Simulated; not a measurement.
# Magnetic order in a calculation of FeCu₂GeS₄

FeCu₂GeS₄ in the tetragonal space group I4̄. Collinear spins, PBEsol+U. Red arrows stand for moments up, blue ones for moments down; the arrows' direction in space is only a way to draw them. Other atoms are drawn small. Thin lines mark a cell that repeats in the calculation.

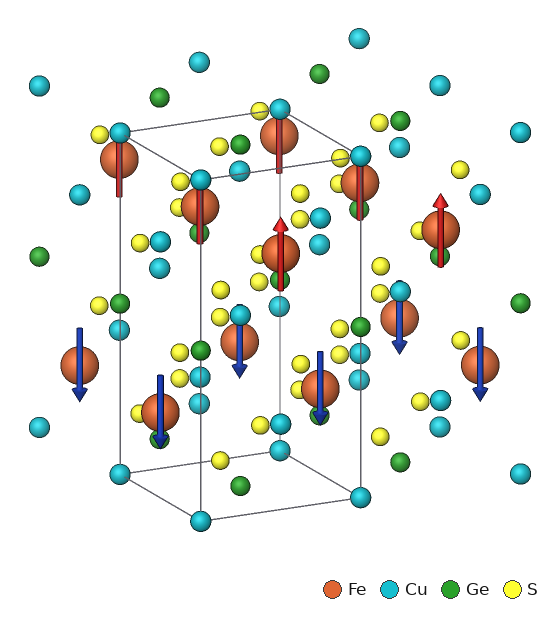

The Fe atoms carry 3.37 μB each, as the program attributes them to the atoms. Counted once each, as many moments point up as down, so the order is antiferromagnetic; the picture shows some atoms more than once. Seen from any one Fe atom, all four Fe at 5.31 Å are parallel; all eight Fe at 6.49 Å are antiparallel. One run doesn't tell whether another order has a lower energy.

Run time: 2.8 min on 4 threads of Arm Neoverse V1, shared host (SCF, PBEsol+U, spin-polarised, FeCu2GeS4, 16 atoms, k-mesh 4×8×8, cutoff 420 eV).
